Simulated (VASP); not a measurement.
# Electronic density of states of AlCu₃

AlCu₃, cubic, space group Fm3̄m (No. 225), with a = 5.780 Å. Calculated in VASP with the r²SCAN functional (a plane-wave cutoff of 450 eV and 14 × 14 × 14 k-points). The cell was relaxed with r²SCAN. Zero is the Fermi level.

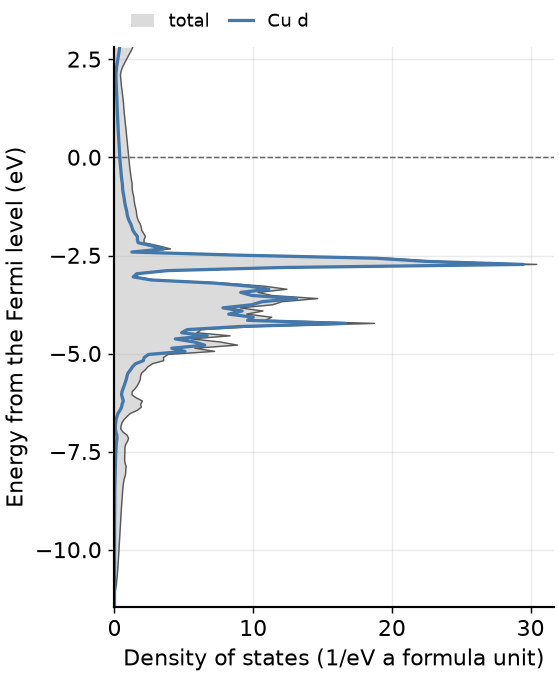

The density of states at the Fermi level is 1.0 per eV and formula unit; within 0.3 eV of it the states are a mix of Cu d (35 %) and Cu p (20 %). The filled states reach without a break from zero down to about −11.0 eV and hold 36 electrons a formula unit; taken together they are mostly Cu d (about 75 %). Of the uppermost eV alone Cu d makes up only about 45 %. Shares are parts of the total, and like the curves by orbital they count only what lies inside spheres round the atoms. The run says nothing on whether this crystal structure is the stable one.

The run (VASP, SCF and DOS, r2SCAN, AlCu3, 4 atoms, k-mesh 14×14×14, cutoff 450 eV) took 6.3 min on 2 MPI ranks of Intel Xeon Platinum 8259CL at 2.50GHz (Skylake/Cascade Lake), shared host.
